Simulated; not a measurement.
# Electron–phonon scattering in CaSi2 (P-3m1), part 3 of 4

Each step names its level of theory.

So far. Step 4 (Tight relaxation): The largest force is now 7.9e-4 eV/Å and the largest stress component 0.0071 GPa, small enough for phonons. Step 5 (Phonons: q 2×2×2, k 6×6×4): Among the solved wavevectors the lowest mode, translations apart, is 92.8 cm⁻¹, so these are real on this k mesh.

### 6. Coupling and resistivity: q 2×2×2, k 6×6×4, scattering 8×8×8

Level of this step: DFT PBEsol, scalar-relativistic, plane waves, PAW.

A first run on coarse meshes.

Contents of input.yaml:

```yaml
crystal:
  lattice:
    - [3.8759938627, 0.0, 0.0]
    - [-1.9379969313, 3.35670915, 0.0]
    - [0.0, 0.0, 4.7926089895]
  atoms:
    - { symbol: Ca, position: [0.0, 0.0, 0.0] }
    - { symbol: Si, position: [0.3333333333, 0.6666666667, 0.4149587504] }
    - { symbol: Si, position: [0.6666666667, 0.3333333333, 0.5850412496] }
kpoints:
  mp_grid: { grid: [6, 6, 4] }
hamiltonian:
  xc: pbesol
scf:
  occupations: { method: methfessel_paxton, width: 0.2 }
output:
  eigenvalues: true
phonons:
  method: dfpt
  qmesh: [2, 2, 2]
  temperatures: { t_max: 1000, t_step: 50 }
  qpath:
    path:
      - [[0.0, 0.0, 0.0], [0.5, 0.0, 0.0], [0.33333333, 0.33333333, 0.0], [0.0, 0.0, 0.0], [0.0, 0.0, 0.5], [0.5, 0.0, 0.5], [0.33333333, 0.33333333, 0.5], [0.0, 0.0, 0.5]]
      - [[0.5, 0.0, 0.5], [0.5, 0.0, 0.0]]
      - [[0.33333333, 0.33333333, 0.5], [0.33333333, 0.33333333, 0.0]]
    npoints: 10
  electrical_resistivity:
    mesh: [8, 8, 8]
    temperatures: [20.0, 50.0, 77.0, 100.0, 150.0, 200.0, 300.0, 400.0, 600.0, 800.0]
  superconductivity: { mesh: [8, 8, 8], eliashberg_equations: false }
  electron_occupations: "off"
```

Launch:

```console
> dft run input.yaml --threads 4 --pin off --max-ram 10240MiB --backend cpu --events-out ev --progress --plain --runs-dir out
```

Numbers of over 12 decimals in the logs are rounded to 6 here.

The log of the run:

```text
[...]
Crystal: 3 atoms, lattice volume = 62.355 Å³
Basis set: ecut = 420 eV, 1241 PW (Γ), exchange–correlation on 54×54×72 points (8 copies of the dense FFT grid, shifted against one another)
Bands: 13, of which v1, the nominal top of the filled ones, is band 9 counted from 1 (8 counted from 0)
Symmetry: 12 space group operations
k-points: 24 of 144
[...]
SCF iter   1: F=—  HF=-3037.943942 eV  |F-HF|=—  |Δ(HF+E_count)|=         —  Δρ=4.66e-3  dr2=1.62e-2  ethr=1.77e-3  ⟨swp⟩=6.3  Hψ=2063  notcnv=0
[...]
SCF iter   9: F=-3037.939577 eV  HF=-3037.939577 eV  |F-HF|=9.09e-13  |Δ(HF+E_count)|=  2.73e-12  S|Δr|=    0.00e0  Δρ=2.13e-8  dr2=2.13e-13  ethr=1.00e-12  ⟨swp⟩=5.2  Hψ=1221  notcnv=0
SCF 1 converged in 9 iterations: F = -3037.939577 eV  dr2 = 2.13e-13
[...]
SCF iter   3: F=-3037.939577 eV  HF=-3037.939577 eV  |F-HF|=4.55e-12  |Δ(HF+E_count)|=  8.64e-12  S|Δr|=    0.00e0  Δρ=1.21e-7  dr2=6.45e-12  ethr=1.00e-12  ⟨swp⟩=1.3  Hψ=841  notcnv=0
SCF 2 converged in 3 iterations: F = -3037.939577 eV  dr2 = 6.45e-12
[...]
SCF iter   1: F=—  HF=-3037.943942 eV  |F-HF|=—  |Δ(HF+E_count)|=         —  Δρ=4.66e-3  dr2=1.62e-2  ethr=1.77e-3  ⟨swp⟩=6.3  Hψ=2063  notcnv=0
[...]
SCF iter   9: F=-3037.939577 eV  HF=-3037.939577 eV  |F-HF|=9.09e-13  |Δ(HF+E_count)|=  2.73e-12  S|Δr|=    0.00e0  Δρ=2.10e-8  dr2=2.02e-13  ethr=1.00e-12  ⟨swp⟩=2.2  Hψ=628  notcnv=0
SCF 3 converged in 9 iterations: F = -3037.939577 eV  dr2 = 2.02e-13
[...]
SCF converged after 9 iterations
[...]
Free energy (F): -3037.939577 eV
[...]
Internal energy: -3037.934270 eV  (E = F + TS)
E sigma→0 (E₀):  -3037.938250 eV
Entropy (-TS):   -0.005307 eV (-1.769 meV/atom)
Fermi energy:    8.170212 eV
[...]
--- Band table (eV; the first three rows and the last of 24) ---
  k-point 0: bands = [... 5 lower, 4.2783, 6.2965, 6.5746, 6.5746, 9.4083, 10.2776, 10.2776, 11.5563]
  k-point 1: bands = [... 5 lower, 2.9886, 6.7311, 6.7311, 8.0639, 9.4837, 9.4837, 9.5526, 11.1491]
  k-point 2: bands = [... 5 lower, 2.1861, 6.9240, 6.9240, 9.0147, 9.0147, 9.6795, 10.3314, 10.4931]
  k-point 23: bands = [... 5 lower, -0.0534, 3.3403, 5.6420, 5.6420, 9.0240, 11.4720, 11.4720, 12.5437]
[...]
ASR residual: 1.083e-5 → 0.000e0 eV/Å²; symmetrization residual: 2.563e-7 eV/Å²
  ASR residual per site (eV/Å²): 7.44e-6 1.08e-5 1.08e-5
  Γ frequencies (cm⁻¹): 0.00 0.00 0.00 187.48 187.48 219.63 266.56 432.16 432.16
--- Phonons (arbitrary-q DFPT): 4 irreducible q on the 2×2×2 mesh ---
[...]
interpolated dispersion: 93 rows × 9 modes
[...]
--- Electrical resistivity: potentials and phonons of a 2×2×2 supercell ---
  scattering by harmonic phonons alone, with no dipole-dipole term; scattering by other electrons, impurities, surfaces and spin disorder is left out, and so is spin–orbit coupling
  the resistivity is that of a variational response, whose dependence on the energy is improved iteratively
  at the Fermi level of each mesh (of a tensor a third of its trace):
           mesh   spin    states/(eV spin)  plasma energy (eV)         λ      λ_tr    ħω_log (meV)
          8×8×8                     0.3072              3.2196    0.2272    0.2406          21.960
          4×4×4                     0.3856              2.4986    0.2604    0.2595          25.078
  resistivity on the deck's mesh, µΩ·cm:
     T (K)       trace/3  mesh converged            xx            yy            zz    lowest order   relaxation time
     20.00     2.7890e-2              no     2.3308e-2     2.3308e-2     3.7055e-2       7.3319e-2         3.4351e-2
     50.00     8.3952e-1              no     6.9265e-1     6.9265e-1      1.1332e0        1.2564e0         8.8791e-1
     77.00      2.5936e0              no      2.1669e0      2.1669e0      3.4470e0        3.2911e0          2.6486e0
    100.00      4.6055e0              no      3.8495e0      3.8495e0      6.1175e0        5.4312e0          4.6443e0
    150.00      9.7274e0              no      8.0952e0      8.0952e0      1.2992e1        1.0627e1          9.7086e0
    200.00      1.5111e1              no      1.2554e1      1.2554e1      2.0225e1        1.6000e1          1.5030e1
    300.00      2.5613e1              no      2.1281e1      2.1281e1      3.4277e1        2.6559e1          2.5419e1
    400.00      3.5683e1              no      2.9677e1      2.9677e1      4.7694e1        3.6804e1          3.5389e1
    600.00      5.5141e1              no      4.5962e1      4.5962e1      7.3498e1        5.6823e1          5.4663e1
    800.00      7.4263e1              no      6.2013e1      6.2013e1      9.8763e1        7.6795e1          7.3600e1
  mean free path at 20 K (of a tensor a third of its trace): 18757 nm by what each carries, 12439 by the Fermi surface alone
  Hall coefficient in a weak field at 20 K (a third of the trace): 7.206e-10 m³/C (how far it moves between the two finest meshes is not known); by each state's relaxation time: 4.050e-10 m³/C; by a constant relaxation time: -3.203e-10 m³/C
[...]
the resistivity times a path that all electrons share, by the Fermi surface of the deck's mesh alone (a third of the trace): 3.396e-15 Ω·m²
  not converged in the mesh (λ; λ_tr; the resistivity at 20 K by 60.30 %; the resistivity at 50 K by 53.22 %; the resistivity at 77 K by 81.59 %; the resistivity at 100 K by 96.59 %; the resistivity at 150 K by 115.72 %; the resistivity at 200 K by 125.27 %; the resistivity at 300 K by 132.70 %; the resistivity at 400 K by 134.46 %; the resistivity at 600 K by 132.93 %; the resistivity at 800 K by 129.41 %): between  [...]
  vibrations of 8 cells: unjudged by the run; compare a larger repeat
  the changes of the potential over all sites missed a rigid shift's by 0.00 % (the site terms' by 0.00 %)
  between the force constants' wavevectors the phonons are obtained by Fourier interpolation alone: phonons.electron_occupations is off
--- Superconductivity: potentials and phonons of a 2×2×2 supercell ---
  pairing by harmonic phonons, in the closed forms alone; spin fluctuations are left out, and so is spin–orbit coupling
           mesh         λ    ħω_log (meV)  μ* declared at (meV)
          8×8×8    0.2272          21.960               29.251
          4×4×4    0.2604          25.078               31.625
  λ by the species' shares of the modes' patterns: Ca 0.0790, Si 0.1482
  transition temperature on the deck's mesh (K), isotropic and anisotropic, restricted to the Fermi surface (FSR) and over the full bandwidth (FBW), and the last with the density of states resolved in a narrower window:
        μ*   McMillan   Allen–Dynes      iso. FSR      iso. FBW    aniso. FSR    aniso. FBW  narrow window
      0.08      0.018         0.018             -             -             -             -              -
      0.10      0.003         0.003             -             -             -             -              -
      0.12      0.000         0.000             -             -             -             -              -
      0.13      0.000         0.000             -             -             -             -              -
      0.14      0.000         0.000             -             -             -             -              -
      0.16      0.000         0.000             -             -             -             -              -
      0.20          -             -             -             -             -             -              -
  not judged without the Eliashberg equations: between neighbouring meshes, the two finest first, λ moves by 14.61 %
  vibrations of 8 cells: unjudged by the run; compare a larger repeat
[...]
```

Elapsed: 38 s, on 4 threads of Arm Neoverse V1, shared host; peak memory 0.8 GiB.

This step gave:

```
resistivity at 300 K                 : 25.61 μΩ cm, mean of the axes
coupling constant λ                  : 0.2272
density of states at the Fermi level : 0.3072 states/eV a spin and cell
log mean phonon energy ħω_log        : 21.96 meV
transport coupling constant λ_tr     : 0.2377, 0.2377, 0.2463 (xx, yy, zz)
Drude plasma energy                  : 3.423, 3.423, 2.767 eV (xx, yy, zz)
resistivity times mean free path     : 30.86, 30.86, 40.15 × 10⁻¹⁶ Ω m² (xx, yy, zz)
second-moment phonon energy ħω₂      : 29.25 meV
```

The Eliashberg function α²F has structure finer than the step of the table below, so its rows give means over 2.5 meV, whole bins alone (the curve runs from 0.212 to 54.2 meV). Peaks (meV: height): α²F 26.13: 0.198, 35.48: 0.121, 52.05: 0.533; α²F tr 26.13: 0.210, 35.48: 0.141, 52.05: 0.536.

Eliashberg function α²F against phonon energy; means over each step:

| phonon energy (meV) | α²F | α²F tr |
| --- | --- | --- |
| 2.5 | 9.6e-5 | 9.6e-5 |
| 5.0 | 0.00228 | 0.00265 |
| 7.5 | 0.0113 | 0.0144 |
| 10.0 | 0.0442 | 0.0543 |
| 12.5 | 0.0543 | 0.0611 |
| 15.0 | 0.0505 | 0.0491 |
| 17.5 | 0.0479 | 0.0511 |
| 20.0 | 0.0449 | 0.0507 |
| 22.5 | 0.0751 | 0.0796 |
| 25.0 | 0.137 | 0.144 |
| 27.5 | 0.108 | 0.112 |
| 30.0 | 0.00984 | 0.0107 |
| 32.5 | 0.00225 | 3.4e-4 |
| 35.0 | 0.0732 | 0.0636 |
| 37.5 | 0.0722 | 0.0790 |
| 40.0 | 0.0498 | 0.0537 |
| 42.5 | 0.0466 | 0.0459 |
| 45.0 | 0.0341 | 0.0291 |
| 47.5 | 0.0521 | 0.0450 |
| 50.0 | 0.0355 | 0.0389 |
| 52.5 | 0.217 | 0.214 |

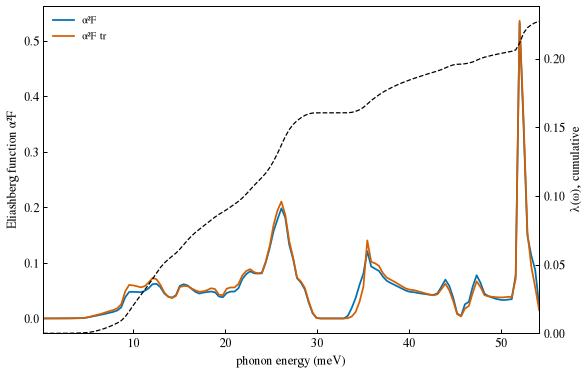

Eliashberg function α²F, plotted against phonon energy. The dashed line is the running λ.

Some states were left unconverged by the eigensolver. By its own test the run is not converged in the mesh. λ = 0.227 and 25.6 μΩ cm at 300 K. The run's own test puts 133 % between its two finest meshes on the component of the resistivity at 300 K that moves most, so it is not converged. By the run's own test λ moves by 15 % between its two finest scattering meshes.

### 7. Resistivity: q 3×3×2, k 6×6×4, scattering 12×12×8

The next rung changes the q mesh, which sets the reach of the force constants and couplings; the scattering mesh, which samples the Fermi surface; the phonon self-energy between the q points, now taken in.

input.yaml, as its differences from that of step 6:

```diff
@@ -19,3 +19,3 @@
   method: dfpt
-  qmesh: [2, 2, 2]
+  qmesh: [3, 3, 2]
   temperatures: { t_max: 1000, t_step: 50 }
@@ -28,5 +28,4 @@
   electrical_resistivity:
-    mesh: [8, 8, 8]
+    mesh: [12, 12, 8]
     temperatures: [20.0, 50.0, 77.0, 100.0, 150.0, 200.0, 300.0, 400.0, 600.0, 800.0]
-  superconductivity: { mesh: [8, 8, 8], eliashberg_equations: false }
-  electron_occupations: "off"
+  superconductivity: { mesh: [12, 12, 8] }
```

The log of the run:

```text
[...]
Crystal: 3 atoms, lattice volume = 62.355 Å³
Basis set: ecut = 420 eV, 1241 PW (Γ), exchange–correlation on 54×54×72 points (8 copies of the dense FFT grid, shifted against one another)
Bands: 13, of which v1, the nominal top of the filled ones, is band 9 counted from 1 (8 counted from 0)
Symmetry: 12 space group operations
k-points: 24 of 144
[...]
not converged in the mesh (λ): between neighbouring meshes, the two finest first, λ moves by 5.36 % and the anisotropic transition temperature over the full bandwidth at μ* = 0.13 by nothing (neither mesh has one); converged means that the two finest part by at most 2.00 % and 5.00 %
  vibrations of 18 cells: unjudged by the run; compare a larger repeat
[...]
[key lines of the parts left out:]
SCF converged after 9 iterations
Free energy (F): -3037.939577 eV
Fermi energy:    8.170212 eV
```

It took 6.7 min on 4 threads; peak memory 3.4 GiB.

This step gave:

```yaml
zero_point_energy: 0.1293 eV/cell
debye_temperature_second_moment: 480 K
resistivity_at_300_k: 20.67 μΩ cm, mean of the axes
coupling_constant_lambda: 0.2307
density_of_states_at_the_fermi_level: 0.3132 states/eV a spin and cell
log_mean_phonon_energy_omega_log: 21.36 meV
transport_coupling_constant_lambda_tr: 0.2424, 0.2424, 0.2315 (xx, yy, zz)
drude_plasma_energy: 3.957, 3.957, 2.887 eV (xx, yy, zz)
resistivity_times_mean_free_path: 25.49, 25.49, 39.29 × 10⁻¹⁶ Ω m² (xx, yy, zz)
second_moment_phonon_energy_omega: 29.14 meV
```

Some points of the scattering mesh along the symmetry lines, up to three branches each (those of largest λ), at most 39 rows; the frequencies are those of the scattering step, which can differ from the solved and plainly interpolated ones; single rows converge slowly. Mode couplings:

| q1 | q2 | q3 | branch | ħω (meV) | λ_q | half width (meV) |
| --- | --- | --- | --- | --- | --- | --- |
| 0.3333 | 0.3333 | 0 | 2 | 14.54 | 0.0331 | 0.00687 |
| 0.3333 | 0.3333 | 0 | 3 | 14.54 | 0.0331 | 0.00687 |
| 0.3333 | 0.3333 | 0 | 9 | 51.89 | 0.0442 | 0.117 |
| 0 | 0 | 0.375 | 3 | 14.36 | 0.28 | 0.0568 |
| 0 | 0 | 0.375 | 6 | 22.65 | 0.0999 | 0.0504 |
| 0 | 0 | 0.375 | 7 | 37.36 | 0.0768 | 0.105 |
| 0.4167 | 0.1667 | 0.5 | 1 | 14.01 | 0.0429 | 0.00828 |
| 0.4167 | 0.1667 | 0.5 | 5 | 26.15 | 0.04 | 0.0269 |
| 0.4167 | 0.1667 | 0.5 | 6 | 26.27 | 0.0412 | 0.0279 |
| 0.5 | 0 | 0.375 | 2 | 12.26 | 0.0574 | 0.00849 |
| 0.5 | 0 | 0.375 | 4 | 24.68 | 0.0451 | 0.0271 |
| 0.5 | 0 | 0.375 | 6 | 27.87 | 0.0569 | 0.0435 |
| 0.3333 | 0.3333 | 0 | 2 | 14.54 | 0.0331 | 0.00687 |
| 0.3333 | 0.3333 | 0 | 3 | 14.54 | 0.0331 | 0.00687 |
| 0.3333 | 0.3333 | 0 | 9 | 51.89 | 0.0442 | 0.117 |

Some states were left unconverged by the eigensolver. By its own test the run is not converged in the mesh. λ = 0.231 and 20.7 μΩ cm at 300 K, against 0.227 and 25.6 in the run with q 2×2×2, k 6×6×4, scattering 8×8×8 (+1.5 % and -19.3 %). The run's own test puts 104 % between its two finest meshes on the component of the resistivity at 300 K that moves most, more than that change.

### 8. Tight relaxation (LDA, PAW)

The cell is relaxed at this level, with tight thresholds.

Total energies of two functionals don't compare.

This step: DFT LDA, scalar-relativistic, plane waves, PAW.

Contents of input.yaml:

```yaml
crystal:
  lattice:
    - [3.8762508997, 0.0, 0.0]
    - [-1.9381254498, 3.3569317506, 0.0]
    - [0.0, 0.0, 4.7911724619]
  atoms:
    - { symbol: Ca, position: [0.0, 0.0, 0.0] }
    - { symbol: Si, position: [0.3333333333, 0.6666666667, 0.4149805636] }
    - { symbol: Si, position: [0.6666666667, 0.3333333333, 0.5850194364] }
kpoints:
  mp_grid: { grid: [9, 9, 6] }
hamiltonian:
  xc: lda
scf:
  occupations: { method: methfessel_paxton, width: 0.2 }
output:
  forces: true
  stress: true
  eigenvalues: true
relax:
  adjacent_minimum: "off"
  f_tol: 0.001
  max_steps: 60
  cell: { stress_tol: 0.01 }
```

The log of the run:

```text
[the first part of the log is left out]
  E_paw        = -1788.467925  (= ΣΔE_a)
  E_vpaw       = -71.625296  (= ΣTr[D̂ρ^β])
  E_aug_tail   = 0.000006  (compensation charges beyond the density's cutoff)
  E_ewald      = -919.597033
  E_core_change = 0.451827  (= ΣΔE_core)
  E_smearing   = -0.003088  (= −TS)
  E_closure    = 0.000000  (closes the sum)
  Σ components = -2991.233255   (vs F -2991.233255, Δ=0.00e0)
--- Forces (eV/Å), atoms counted from 1 ---
  atom   1  Ca     0.00000000     0.00000000     0.00000000
  atom   2  Si    -0.00000000     0.00000000     0.00003706
  atom   3  Si     0.00000000    -0.00000000    -0.00003706
  max |Σ_I F_I| component: 9.25e-18 eV/Å
--- Stress (GPa, compression-positive) ---
        0.000058       0.000000      -0.000000
        0.000000       0.000058      -0.000000
       -0.000000      -0.000000       0.000097
  P = ⅓ Tr σ = 0.0001 GPa (0.001 kbar)
--- Band table (eV; the first three rows and the last of 62) ---
[...]
--- Relaxed structure (6 steps of the walk, 6 accepted, 2 SCFs on fresh bases) ---
[...]
cell:  # Å, volume = 60.3788 Å³
    - [3.847250, -2.865160061808419e-11, 0]
    - [-1.923625, 3.331816, 0]
    - [0, 0, 4.710350]
  atoms:
    - { symbol: Ca, position: [0, 0, 0] }
    - { symbol: Si, position: [0.333333, 0.666667, 0.413891] }
    - { symbol: Si, position: [0.666667, 0.333333, 0.586109] }
```

Wall time 6.3 s (4 threads); peak memory 0.42 GiB; 23 s of CPU time.

The steps of the relaxation:

| step | energy less that of the first step (eV) | largest force component (eV/Å) | pressure (GPa) | volume (Å³) |
| --- | --- | --- | --- | --- |
| 1 | 0.0000 | 0.0321 | -1.97 | 62.34 |
| 2 | -0.0112 | 0.0926 | 0.12 | 60.36 |
| 3 | -0.0122 | 0.0436 | -0.13 | 60.52 |
| 4 | -0.0125 | 0.0098 | -0.06 | 60.44 |
| 5 | -0.0125 | 0.0002 | 0.00 | 60.39 |
| 6 | -0.0122 | 0.0001 | -0.01 | 60.39 |
| 7 | -0.0122 | 0.0000 | 0.00 | 60.38 |
| 8 | -0.0122 | 0.0000 | 0.00 | 60.38 |

The log counts 2 steps on a newly chosen plane-wave basis, not all of them marked here; energy and pressure can jump at such steps.

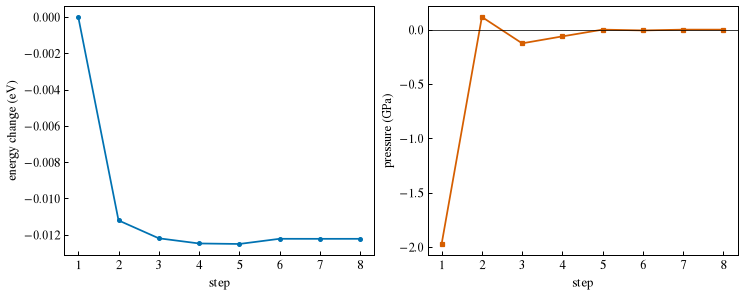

Energy and pressure along the relaxation.

| conventional cell, symmetrised | before | after | change |
| --- | --- | --- | --- |
| a (Å) | 3.876 | 3.847 | -0.7 % |
| b (Å) | 3.876 | 3.847 | -0.7 % |
| c (Å) | 4.791 | 4.710 | -1.7 % |
| volume (Å³/atom) | 20.78 | 20.13 | -3.2 % |

Final coordinates:

```xyz
3
Lattice="3.8473 0.0000 0.0000 -1.9236 3.3318 0.0000 0.0000 0.0000 4.7104" Properties=species:S:1:pos:R:3 pbc="T T T"
Ca    0.0000    0.0000    0.0000
Si    0.0000    2.2212    1.9496
Si    1.9236    1.1106    2.7608
```

This step gave:

| Quantity | Value |
| --- | --- |
| pressure | 7.11e-5 GPa |
| volume per atom | 20.13 Å³ |

The largest force is now 3.7e-5 eV/Å and the largest stress component 9.7e-5 GPa, small enough for phonons.

(Part 3 of 4 ends here.)

[Logs are printed without paths, hosts, clocks, repeated set-up lines and the standing remarks that a program may print on its own settings, such as how far it seeks lower states.]

[Hosts, paths, dates, database ids (printed as entryN), source tags and the programs' standing remarks are cut or masked in the printed files.]
